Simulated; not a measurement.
# EuSe: magnetic order against temperature

EuSe (space group Fm3̄m, No. 225); a = 6.191 Å. Classical Heisenberg spins (512 of them), simulated by Monte Carlo with exchange couplings computed with PBEsol with a Hubbard term (U − J = 6.0 eV on Eu, a chosen value on which the result depends).

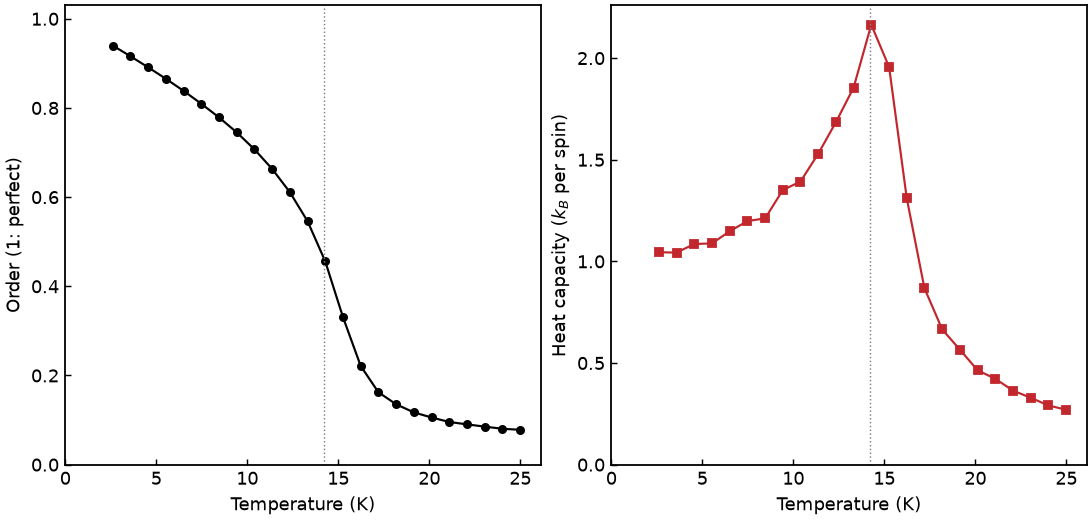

The heat capacity peaks near 14.2 K, where the ferromagnetic order breaks down; the grid of temperatures makes this uncertain by some 1.0 K. Mean-field theory with the same couplings puts the transition at 21.9 K, about 50 % higher, because it leaves out the fluctuations of neighbouring spins. Couplings and temperature belong to the order that was computed; the real material may order differently. Above the peak a little order remains because the simulated piece of crystal is finite, and the scatter of the points is statistical. Towards low temperature the heat capacity tends to one k_B per spin, not to zero: the spins are classical vectors.

Measured cost: 2 min on 4 threads of Arm Neoverse V1, shared host (SCF, exchange couplings and bands, from a saved state, PBEsol+U, spin-polarised, EuSe, 2 atoms, k-mesh 8×8×8, cutoff 420 eV). The earlier runs whose files it reads are not counted.
